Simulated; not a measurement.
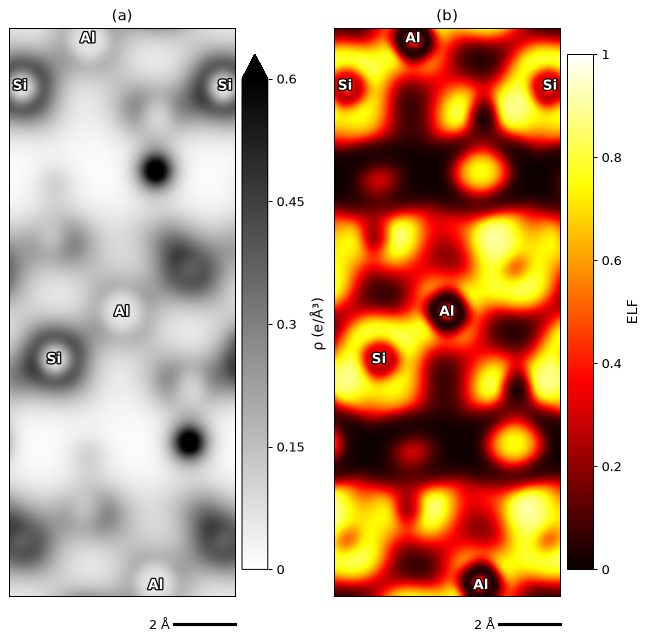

The picture shows: Al₃Si₂F. (a) valence pseudo-density; (b) ELF on the (110) plane of the conventional cell.

Space group C2/c; a structure from a database of computed crystals, not necessarily the ambient phase; a generated structure, not necessarily the stable one; changed on purpose from its base cell (volume × 1.03, shape and atoms relaxed).

All numbers below come from DFT PBE, scalar-relativistic, plane waves, PAW.

The density is the valence pseudo-density of a PAW calculation; it isn't the true density close to the nuclei.

**Describe what can be read from this map.**

Atoms in the plane: Al and Si.
Atoms just off the plane (Al, 0.5 Å away, Si, 0.7 Å away and F, 0.8 Å away) can leave unmarked features too.
Between the atoms the lowest density in this plane is 0.01 e/Å³.

**Does the calculation make it a metal, or give it a gap?**

It is metallic or semimetallic at this level of theory: no gap opens.

The PBE fixed-volume relaxation behind this (12 atoms in its input) took 2 min on one thread of AMD EPYC 9R45 (Zen 5), with a peak memory of 1 GiB. The host was shared, so the time is rough. The program was a development build.
